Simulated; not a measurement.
**RaF2 (Fm-3m): phonon inputs changed**

Which inputs matter for the phonons of RaF2 (Fm-3m), and which break the run?

Calculated with an electronic-structure code; DFT PBEsol, scalar-relativistic, plane waves, PAW.

The database entry behind the starting cell is an old determination (1936), so it need not match the best structure at ambient conditions.

## (1) Starting point

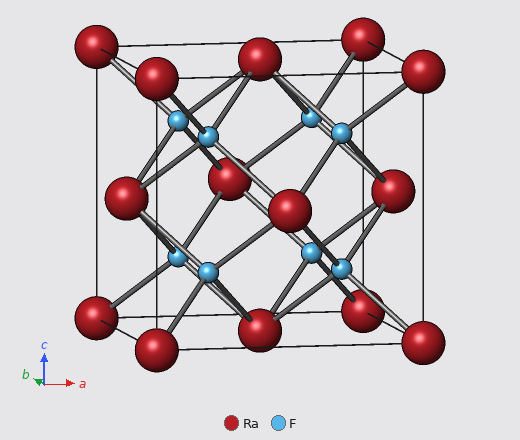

Start, viewed slightly off an axis; radium red, fluorine blue. This picture shows the conventional cell, with its axes. Some periodic images of atoms are drawn too.

Coordinates:

```cif
data_structure
_symmetry_space_group_name_H-M 'Fm-3m'
_symmetry_Int_Tables_number 225
_cell_length_a 6.3680
_cell_length_b 6.3680
_cell_length_c 6.3680
_cell_angle_alpha 90.000
_cell_angle_beta 90.000
_cell_angle_gamma 90.000
_cell_volume 258.23
loop_
_atom_site_label
_atom_site_type_symbol
_atom_site_symmetry_multiplicity
_atom_site_Wyckoff_symbol
_atom_site_fract_x
_atom_site_fract_y
_atom_site_fract_z
_atom_site_occupancy
Ra1 Ra 4 a 0.00000 0.00000 0.00000 1
F1 F 8 c 0.25000 0.75000 0.75000 1
```

## (2) Modes at Γ

The zone centre comes first: it holds the modes that light can see, as far as symmetry allows. The response to a homogeneous field gives the Born charges and the dielectric tensor.

File input.yaml:

```yaml
crystal:
  lattice:
    - [0.0, 3.184, 3.184]
    - [3.184, 0.0, 3.184]
    - [3.184, 3.184, 0.0]
  atoms:
    - { symbol: Ra, position: [0.0, 0.0, 0.0] }
    - { symbol: F, position: [0.25, 0.25, 0.25] }
    - { symbol: F, position: [0.75, 0.75, 0.75] }
kpoints:
  mp_grid: { grid: [8, 8, 8] }
hamiltonian:
  xc: pbesol
scf:
  occupations: { method: fixed }
output:
  eigenvalues: true
phonons:
  method: dfpt
  dielectric: true
  rigid_motions: translations
```

Command:

```sh
$ dft run input.yaml --threads 8 --pin off --max-ram 16384MiB --backend cpu --events-out ev --progress --plain --runs-dir out
```

Numbers of over 12 decimals in the logs are rounded to 6 here.

The program printed:

```text
Engine: dft, x86_64-unknown-linux-gnu
Pseudopotentials: kind: paw
Pseudopotential: Ra, paw, valence charge 20, recommended cutoff 540 eV (normal), Ra.paw
Pseudopotential: F, paw, valence charge 7, recommended cutoff 420 eV (normal), F.paw
Functional definition: PBEsol
  exchange = pbesol_x
  correlation = pbesol_c
Crystal: 3 atoms, lattice volume = 64.558 Å³
Basis set: ecut = 540 eV, 1837 PW (Γ), exchange–correlation on 80×80×80 points (8 copies of the dense FFT grid, shifted against one another)
Bands: 21, of which v1, the nominal top of the filled ones, is band 17 counted from 1 (16 counted from 0)
Symmetry: 48 space group operations
k-points: 95 of 512 (irreducible under 4 space group operations, time reversal used)
Non-local potential: Ra, projectors of the file, l = 0: 3, l = 1: 3, l = 2: 3, l = 3: 3
Non-local potential: F, projectors of the file, l = 0: 2, l = 1: 2, l = 2: 1
PAW form: soft (Blöchl's): semilocal exchange-correlation on the pseudo side does not see the compensation charge
PAW frozen core: Ra, regenerated for the run's functional, and the local potential with it (the file was generated under x = pbe(κ = 0.804, μ = 0.219515), c = pbe(β = 0.066725))
PAW frozen core: F, regenerated for the run's functional, and the local potential with it (the file was generated under x = pbe(κ = 0.804, μ = 0.219515), c = pbe(β = 0.066725))
PAW one-centre angular grid: Ra, 590 points (default); XC on 64 Gauss nodes
PAW one-centre angular grid: F, 110 points (default); XC on 64 Gauss nodes
Initial density: superposition of atomic densities (chi_scale 0.1, normalization cell, long waves kept (reshape's long-wave potential 0.00 eV rms))
Initial wavefunctions: pseudopotential atomic-orbital guess
Functional: x = pbesol(κ = 0.804, μ = 0.123457), c = pbesol(β = 0.046)
SCF iter   1: F=—  HF=-16800.465905 eV  |F-HF|=—  |Δ(HF+E_count)|=         —  Δρ=2.34e-1  dr2=3.30e1  ethr=3.10e-3  ⟨swp⟩=6.3  Hψ=9154  notcnv=0  defer=137
preconditioner: auto → none  [insulator: Δε(μ)=2.249 eV  Ē_g=12.795 eV  n_scr=14 (ndim 8)  ℏωp=21.7 eV  f_vac=0.027  ε∞_Penn≈3.9]
SCF iter   2: F=—  HF=-16797.081512 eV  |F-HF|=—  |Δ(HF+E_count)|=    3.38e0  Δρ=1.97e-1  dr2=1.60e1  ethr=3.10e-3  ⟨swp⟩=4.5  Hψ=6491  notcnv=0  defer=139
SCF iter   3: F=—  HF=-16792.114390 eV  |F-HF|=—  |Δ(HF+E_count)|=    4.97e0  Δρ=3.12e-2  dr2=5.70e-1  ethr=3.10e-3  ⟨swp⟩=4.0  Hψ=4710  notcnv=0  defer=129
SCF iter   4: F=—  HF=-16792.065534 eV  |F-HF|=—  |Δ(HF+E_count)|=   4.89e-2  Δρ=1.64e-2  dr2=1.22e-1  ethr=1.68e-3  ⟨swp⟩=2.0  Hψ=4094  notcnv=0  defer=107
SCF iter   5: F=—  HF=-16792.040310 eV  |F-HF|=—  |Δ(HF+E_count)|=   2.52e-2  Δρ=1.41e-3  dr2=1.20e-3  ethr=3.60e-4  ⟨swp⟩=2.6  Hψ=3576  notcnv=0  defer=172
SCF iter   6: F=—  HF=-16792.041488 eV  |F-HF|=—  |Δ(HF+E_count)|=   1.18e-3  Δρ=3.08e-4  dr2=4.58e-5  ethr=3.53e-6  ⟨swp⟩=3.7  Hψ=3543  notcnv=0  defer=183
SCF iter   7: F=—  HF=-16792.041591 eV  |F-HF|=—  |Δ(HF+E_count)|=   1.03e-4  Δρ=5.66e-5  dr2=2.33e-6  ethr=1.35e-7  ⟨swp⟩=3.0  Hψ=3122  notcnv=0  defer=181
SCF iter   8: F=—  HF=-16792.041591 eV  |F-HF|=—  |Δ(HF+E_count)|=   1.55e-7  Δρ=2.48e-5  dr2=4.22e-7  ethr=6.85e-9  ⟨swp⟩=2.3  Hψ=2863  notcnv=0  defer=80
SCF iter   9: F=—  HF=-16792.041591 eV  |F-HF|=—  |Δ(HF+E_count)|=   7.24e-8  Δρ=3.52e-6  dr2=1.01e-8  ethr=1.24e-9  ⟨swp⟩=2.0  Hψ=2565  notcnv=0  defer=81
SCF iter  10: F=—  HF=-16792.041591 eV  |F-HF|=—  |Δ(HF+E_count)|=   1.88e-9  Δρ=5.57e-7  dr2=1.70e-10  ethr=2.98e-11  ⟨swp⟩=2.0  Hψ=2633  notcnv=0  defer=81
SCF iter  11: F=-16792.041591 eV  HF=-16792.041591 eV  |F-HF|=7.28e-12  |Δ(HF+E_count)|=  3.64e-11  Δρ=2.43e-8  dr2=1.96e-13  ethr=1.00e-12  ⟨swp⟩=11.1  Hψ=15293  notcnv=0
SCF 1 converged in 11 iterations: F = -16792.041591 eV  dr2 = 1.96e-13
  greatest PAW one-centre occupation: 0.994 electrons in one spin orbital (limit 2), on the Ra atom at site 0 (counted from 0), in its partial waves of l = 2
DFPT response loops at Γ: preconditioner auto → none (the input reference at scf.mixing.eps_inf says where Resta's filter doesn't serve); β = 0.50; Broyden in place of MSR1
SCF converged after 11 iterations
Free energy (F): -16792.041591 eV
Harris-Foulkes:  -16792.041591 eV  (|F-HF|=7.28e-12)
Internal energy: -16792.041591 eV  (E = F + TS)
E sigma→0 (E₀):  -16792.041591 eV
Fermi energy:    4.665926 eV
--- Per-component energies (eV) ---
  E_band       = -599.300162
  E_kinetic    = 738.706485
  E_local      = -4094.704487  (includes V_loc(G=0)·N_el)
  E_nonlocal   = 636.221867
  E_hartree    = 1537.417224
  E_xc         = -752.977087
  E_vxc        = -400.772349  (∫ρ·V_xc dr)
  E_paw        = -11647.006989  (= ΣΔE_a)
  E_vpaw       = -553.587467  (= ΣTr[D̂ρ^β])
  E_aug_tail   = 0.001364  (compensation charges beyond the density's cutoff)
  E_ewald      = -3210.003068
  E_core_change = 0.303100  (= ΣΔE_core)
  E_smearing   = -0.000000  (= −TS)
  E_closure    = 0.000000  (closes the sum)
  Σ components = -16792.041591   (vs F -16792.041591, Δ=0.00e0)
--- Band table (eV; the first three rows and the last of 95) ---
  k-point 0: bands = [... 13 lower, 3.1845, 4.4930, 4.4930, 4.4930, 10.6069, 14.3775, 14.3775, 16.4907]
  k-point 1: bands = [... 13 lower, 3.3569, 4.3725, 4.4876, 4.4876, 11.0044, 14.3179, 14.3179, 16.2490]
  k-point 2: bands = [... 13 lower, 3.7597, 4.1413, 4.4876, 4.4876, 11.9416, 14.2267, 14.2267, 15.5856]
  k-point 94: bands = [... 13 lower, 4.2968, 4.3133, 4.3630, 4.3630, 12.1090, 14.8371, 14.9076, 14.9076]
--- Phonons (Γ-DFPT): 2 representative perturbations + reference, on 95 of 512 k-points (Σ response iterations 7) ---
  k mesh reduced under 4 symmetry operations, with k and −k counted as one. Each operation leaves every solved perturbation unchanged. A smaller set is not considered because the run solves the response to a homogeneous field
  ASR residual: 1.270e-4 → 0.000e0 eV/Å²; symmetrization residual: 3.083e-6 eV/Å²
  ASR residual per site (eV/Å²): 1.27e-4 4.66e-6 4.66e-6
  Γ frequencies (cm⁻¹): 0.00 0.00 0.00 158.72 158.72 158.72 221.27 221.27 221.27
  ε∞ (high-frequency dielectric tensor):
        2.427023    -0.000000     0.000000
        0.000000     2.427023     0.000000
       -0.000000     0.000000     2.427023
  ε⁰ (static dielectric tensor: ions relaxed, cell fixed):
        8.910678    -0.000000     0.000000
       -0.000000     8.910678     0.000000
        0.000000     0.000000     8.910678
  ε⁰ − ε∞ (ionic part):
        6.483655    -0.000000     0.000000
       -0.000000     6.483655     0.000000
        0.000000     0.000000     6.483655
  softest optical mode at Γ: 158.72 cm⁻¹; the repairs (sum rule, projections) moved no ω² at Γ by more than (0.74 cm⁻¹)²
  Born effective charges Z* (e; rows j = field, columns β = displacement):
    site 0:
         2.64015   -0.00000    0.00000
         0.00000    2.64015    0.00000
         0.00000    0.00000    2.64015
    site 1:
        -1.32008    0.00000   -0.00000
        -0.00000   -1.32008   -0.00000
         0.00000   -0.00000   -1.32008
    site 2:
        -1.32008    0.00000    0.00000
        -0.00000   -1.32008   -0.00000
         0.00000   -0.00000   -1.32008
  Z* charge neutrality: 7.649e-6 e pre-enforcement
  k-mesh period / interband length: 36.0 Å / 1.06 Å = 33.87 at k = (0.0000, 0.0000, 0.0000), direct gap 6.114 eV — 14 or more, which is no proof of convergence
  optical modes at Γ without the LO–TO term, one row a degenerate level:
      ω (cm⁻¹)  modes    IR ((D/Å)²/amu)
        158.72      3            14.8313
        221.27      3             0.0000
  optical modes at Γ + LO–TO along q̂ = [1.0000, 0.0000, 0.0000]:
      ω (cm⁻¹)  modes    IR ((D/Å)²/amu)
        158.72      2             9.8875
        221.27      3             0.0000
        304.12      1             4.9438
  optical modes at Γ + LO–TO along q̂ = [0.0000, 1.0000, 0.0000]:
      ω (cm⁻¹)  modes    IR ((D/Å)²/amu)
        158.72      2             9.8875
        221.27      3             0.0000
        304.12      1             4.9438
  optical modes at Γ + LO–TO along q̂ = [0.0000, 0.0000, 1.0000]:
      ω (cm⁻¹)  modes    IR ((D/Å)²/amu)
        158.72      2             9.8875
        221.27      3             0.0000
        304.12      1             4.9438
```

Run time: 8.4 s. Hardware: 8 threads of Intel Xeon 6975P-C (Granite Rapids), shared host; peak memory 1.3 GiB.

Numbers from this step:

```yaml
gap_on_the_k_mesh: 5.941 eV
volume_per_atom: 21.52 Å³
sum_rule_residual_before_enforcement: 1.27e-4 eV/Å²
miss_of_the_charge_sum_rule: 7.65e-6 e
point_group: m-3m
highest_optical_mode_at_the_zone_centre_no_lo_to_term: 221.3 cm⁻¹
lowest_optical_zone_centre_mode: 158.7 cm⁻¹
mean_high_frequency_dielectric_constant: 2.427
largest_born_charge_third_of_the_trace: 2.640 e
mean_static_dielectric_constant: 8.911
top_of_the_zone_centre_spectrum_with_the_field: 304.1 cm⁻¹
```

Without the LO-TO term. Patterns of degenerate modes are one choice out of their space. The modes at Γ (shares of kinetic energy by element, %):

```csv
mode,frequency (cm⁻¹),symmetry,Ra %,F %
1,0.0,acoustic,86,14
2,0.0,acoustic,86,14
3,0.0,acoustic,86,14
4,158.7,T1u,14,86
5,158.7,T1u,14,86
6,158.7,T1u,14,86
7,221.3,T2g,0,100
8,221.3,T2g,0,100
9,221.3,T2g,0,100
```

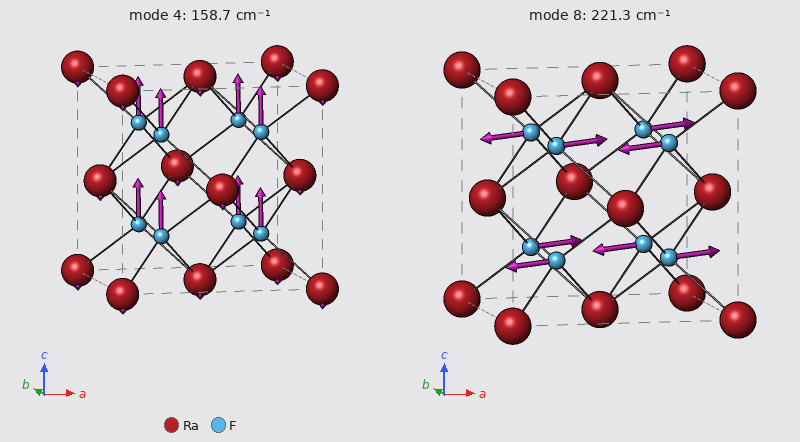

Displacement patterns of modes 4 and 8 at Γ; arrows are exaggerated. Some periodic images of atoms are drawn too.

Before it was imposed, the acoustic sum rule was missed by 1.3e-4 eV/Å² and the charge sum rule by 7.6e-6 e. Small misses are needed for a sound result but don't prove that mesh and cutoff are converged. The lowest optical mode is real, 159 cm⁻¹.

## (3) Phonons on a q mesh

Stability and thermal properties need the whole zone. Linear response on a 4×4×4 q mesh gives force constants as far as a supercell of that size would, and the tensors from the zone-centre run are typed in so that the long-range dipole term is interpolated apart.

input.yaml, the sections that differ from step 2:

```yaml
phonons:
  method: dfpt
  qmesh: [4, 4, 4]
  temperatures: { t_max: 400, t_step: 50 }
  qpath:
    path:
      - [[0.0, 0.0, 0.0], [0.5, 0.0, 0.5], [0.625, 0.25, 0.625]]
      - [[0.375, 0.375, 0.75], [0.0, 0.0, 0.0], [0.5, 0.5, 0.5], [0.5, 0.25, 0.75], [0.5, 0.0, 0.5]]
    npoints: 10
  non_analytic_term:
    high_frequency_dielectric_tensor: [[2.427, 0.0, 0.0], [0.0, 2.427, 0.0], [0.0, 0.0, 2.427]]
    born_effective_charges:
      - { species: Ra, tensor: [[2.6402, 0.0, 0.0], [0.0, 2.6402, 0.0], [0.0, 0.0, 2.6402]] }
      - { species: F, tensor: [[-1.3201, 0.0, 0.0], [0.0, -1.3201, 0.0], [0.0, 0.0, -1.3201]] }
      - { species: F, tensor: [[-1.3201, 0.0, 0.0], [0.0, -1.3201, 0.0], [0.0, 0.0, -1.3201]] }
    source: "zone-centre run at this cell"
# crystal, kpoints, hamiltonian, scf, output: as in step 2
```

The program printed:

```text
Warning: phonons: the dynamical matrix that this run interpolates holds no multipole term above the dipole-dipole one, and a site of this crystal is no centre of inversion, so its interpolated transverse optical and acoustic branches and sound speeds can stay off near Gamma, and the density of states and the thermodynamics with them. What a run solves at a wave vector of phonons.qpoints, Gamma apart, where the deck admits one, is free of this, and under fd what a larger phonons.supercell samples
[...]
Crystal: 3 atoms, lattice volume = 64.558 Å³
Basis set: ecut = 540 eV, 1837 PW (Γ), exchange–correlation on 80×80×80 points (8 copies of the dense FFT grid, shifted against one another)
Bands: 21, of which v1, the nominal top of the filled ones, is band 17 counted from 1 (16 counted from 0)
Symmetry: 48 space group operations
k-points: 29 of 512
[...]
SCF iter   1: F=—  HF=-16800.465902 eV  |F-HF|=—  |Δ(HF+E_count)|=         —  Δρ=2.34e-1  dr2=3.30e1  ethr=3.10e-3  ⟨swp⟩=6.1  Hψ=2766  notcnv=0  defer=43
[...]
SCF iter  11: F=-16792.041591 eV  HF=-16792.041591 eV  |F-HF|=7.28e-12  |Δ(HF+E_count)|=  2.91e-11  Δρ=2.39e-8  dr2=1.95e-13  ethr=1.00e-12  ⟨swp⟩=11.3  Hψ=4717  notcnv=0
SCF 1 converged in 11 iterations: F = -16792.041591 eV  dr2 = 1.95e-13
[...]
NSCF: frozen V_eff on 29 k-points
[...]
DFPT response loops at q = (0, 0, 0) (fractional): preconditioner auto → none (the input reference at scf.mixing.eps_inf says where Resta's filter doesn't serve); β = 0.50; Broyden in place of MSR1
[...]
SCF converged after 11 iterations
Free energy (F): -16792.041591 eV
[...]
Internal energy: -16792.041591 eV  (E = F + TS)
E sigma→0 (E₀):  -16792.041591 eV
Fermi energy:    4.665926 eV
[...]
--- Band table (eV; the first three rows and the last of 29) ---
  k-point 0: bands = [... 13 lower, 3.1845, 4.4930, 4.4930, 4.4930, 10.6069, 14.3775, 14.3775, 16.4907]
  k-point 1: bands = [... 13 lower, 3.3569, 4.3725, 4.4876, 4.4876, 11.0044, 14.3179, 14.3179, 16.2490]
  k-point 2: bands = [... 13 lower, 3.7597, 4.1413, 4.4876, 4.4876, 11.9416, 14.2267, 14.2267, 15.5856]
  k-point 28: bands = [... 13 lower, 4.2968, 4.3133, 4.3630, 4.3630, 12.1090, 14.8371, 14.9076, 14.9076]
--- Phonons (Γ-DFPT): 2 representative perturbations + reference (Σ response iterations 7) ---
  ASR residual: 1.277e-4 → 0.000e0 eV/Å²; symmetrization residual: 2.855e-6 eV/Å²
  ASR residual per site (eV/Å²): 1.28e-4 8.90e-6 8.90e-6
  Γ frequencies (cm⁻¹): 0.00 0.00 0.00 158.72 158.72 158.72 221.27 221.27 221.27
--- Phonons (arbitrary-q DFPT): 8 irreducible q on the 4×4×4 mesh ---
  q = [0.0000, 0.0000, 0.0000] (star 1, of the zone-centre solve; hermiticity 1.89e-6, symmetrization 1.43e-12): -0.00 0.00 0.00 158.72 158.72 158.72 221.27 221.27 221.27
  q = [0.0000, 0.0000, 0.2500] (star 8, 2 solved perturbations on 288 of 512 k-point pairs; hermiticity 1.16e-6, symmetrization 1.06e-11): 36.19 36.19 73.99 164.88 164.88 206.83 212.57 212.57 289.32
[...]
q = [0.0000, 0.2500, 0.2500] (star 6, 4 solved perturbations in 528 linear systems a pass and spin channel, the states on 164 of 512 k-point pairs; hermiticity 1.11e-6, symmetrization 1.65e-12): 46.00 46.00 81.39 158.13 158.13 186.83 213.82 213.82 300.17
[...]
sum rule: each row above includes the acoustic sum rule's correction from the zone centre's row sums; it moved no ω² by more than (0.39 cm⁻¹)²
  mesh force constants: q→R imaginary residual 2.22e-18; ASR residual 1.277e-4 → 0.000e0 eV/Å²; symmetrization residual 7.994e-15 eV/Å²
  interpolated dispersion: 63 rows × 9 modes
  density of states and harmonic sums: on the 20×20×20 q-mesh, interpolated from the force constants of a 4×4×4 supercell (with the dipole–dipole term of supplied tensors)
  largest difference from the sums on the solved wave vectors: F 3.96e-3 eV, S 1.40e-5 and C_V 3.92e-6 eV/K
  zero-point energy: 0.087875 eV/cell   skipped modes (ω ≤ 0): 3   left out of the sums: 4.17e-5 of the cell's modes: C_V's classical limit lies that fraction below 3 k_B per atom; for a crystal, a wire or a layer, F and S can be off by more, and a phonons.interpolated_qmesh denser along its periods is the remedy for the sampling
```

It took 83 s on 8 threads; peak memory 2.7 GiB; 10 min of CPU time.

Numbers from this step:

```yaml
sum_rule_residual_before_enforcement: 1.28e-4 eV/Å²
lowest_frequency_on_the_path: 0 cm⁻¹
highest_frequency_on_the_path_or_at_a_solved_wavevector: 304.1 cm⁻¹
mean_frequency: 157.5 cm⁻¹
debye_temperature_second_moment: 321 K
logarithmic_mean_frequency: 137.7 cm⁻¹
lowest_mode_on_the_q_mesh_acoustic_modes_at_gamma_apart: 36.19 cm⁻¹
zero_point_energy_per_atom: 29.29 meV
heat_capacity_at_300_k: 23.59 J/(mol atoms K)
vibrational_entropy_at_300_k: 36 J/(mol atoms K)
edges_of_the_widest_gap_between_branches_on_path_and_mesh: 221.3, 268.6 cm⁻¹
```

Frequencies (cm⁻¹) solved at each irreducible wavevector; negative means imaginary. Frequencies by wavevector, by row:

```csv
q in reciprocal lattice units,star,mode 1,mode 2,mode 3,mode 4,mode 5,mode 6,mode 7,mode 8,mode 9
0 0 0,1,0,0,0,158.7,158.7,158.7,221.3,221.3,221.3
0 0 0.25,8,36.2,36.2,74,164.9,164.9,206.8,212.6,212.6,289.3
0 0 -0.5,4,50.3,50.3,107.5,173.4,173.4,196.3,201.4,201.4,268.6
0 0.25 0.25,6,46,46,81.4,158.1,158.1,186.8,213.8,213.8,300.2
0 0.25 -0.5,24,60,74.5,102.9,158.1,165.4,168.4,201.1,210.7,283.6
0 0.25 -0.25,12,52.4,71.7,94.3,155.8,177.4,181.7,193.6,218.3,279.8
0 -0.5 -0.5,3,68.8,68.8,115.6,135.9,163.3,163.3,200.5,200.5,295.6
0.25 -0.5 -0.25,6,71.7,94.5,94.5,141,159.1,183.5,183.5,217.4,281.4
```

Symmetry leaves 8 wavevectors to solve. The lowest mode among them, the acoustic zeros apart, lies at q = (0, 0, 0.25) and is real, 36.2 cm⁻¹.

## (4) Test: Raman on, field off

The change under test: Raman on, field off. Against the base run the input also has no q mesh and a cap on SCF iterations.

input.yaml, the sections that differ from step 3:

```yaml
scf:
  occupations: { method: fixed }
  max_iter: 100
phonons:
  method: dfpt
  dielectric: false
  raman: true
# crystal, kpoints, hamiltonian, output: as in step 3
```

The program printed:

```text
Error: invalid value for `phonons.raman`: set without dielectric: true under method: dfpt — Raman tensors are formed of the response to a field; remove raman, or set dielectric: true
```

The job ended after 0.02 s (8 threads; peak memory 0.042 GiB).

The input was rejected at the start.

The program's message: “Error: invalid value for `phonons.raman`: set without dielectric: true under method: dfpt — Raman tensors are formed of the response to a field; remove raman, or set dielectric: true”

The fault put into the input: Raman tensors without the field response.

(Part 1 of 2 ends here.)

[Logs are printed without paths, hosts, clocks, repeated set-up lines and the standing remarks that a program may print on its own settings, such as how far it seeks lower states.]

[Hosts, paths, dates, database ids (printed as entryN), source tags and the programs' standing remarks are cut or masked in the printed files.]
